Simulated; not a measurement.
# SiC: vibrational heat capacity

Moissanite 3C (SiC) in the cubic space group F4̄3m, with a = 4.329 Å. The phonons behind the curve were computed with LDA by density-functional perturbation theory on 4 × 4 × 4 wavevectors (a plane-wave cutoff of 420 eV and 12 × 12 × 12 k-points), at the computed lattice constants.

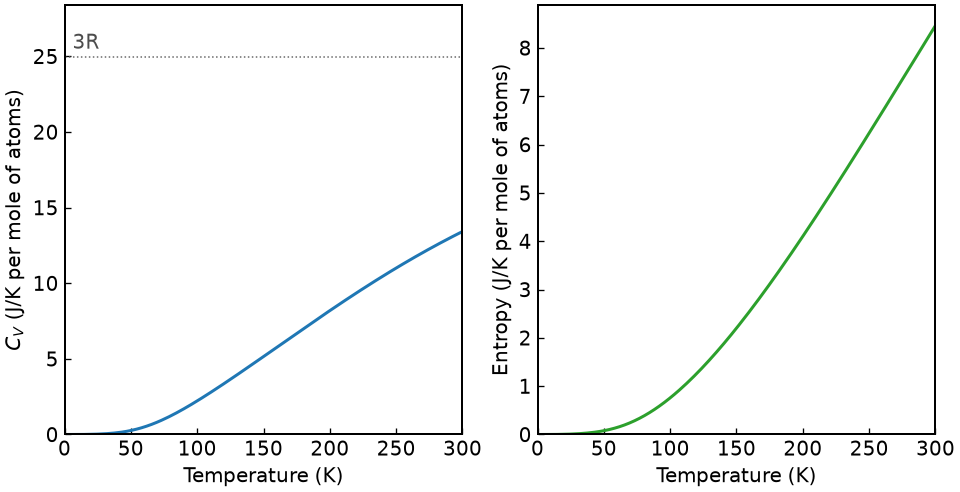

At 300 K the heat capacity is 13.4 J/K per mole of atoms, 54 % of the classical 3R = 24.9. Half of 3R is reached at 279 K. The highest phonon frequency is 973 cm⁻¹, which corresponds to 1400 K: far below that temperature the stiffest modes are hardly excited. The vibrational entropy at 300 K is 8.4 J/K per mole of atoms. All of this is harmonic, at constant volume.

Run time: 23 s on 8 threads of Intel Xeon at 2.60GHz (Ice Lake), shared host (DFPT phonons, LDA, SiC, 2 atoms, k-mesh 12×12×12, cutoff 420 eV, q-mesh 4×4×4).
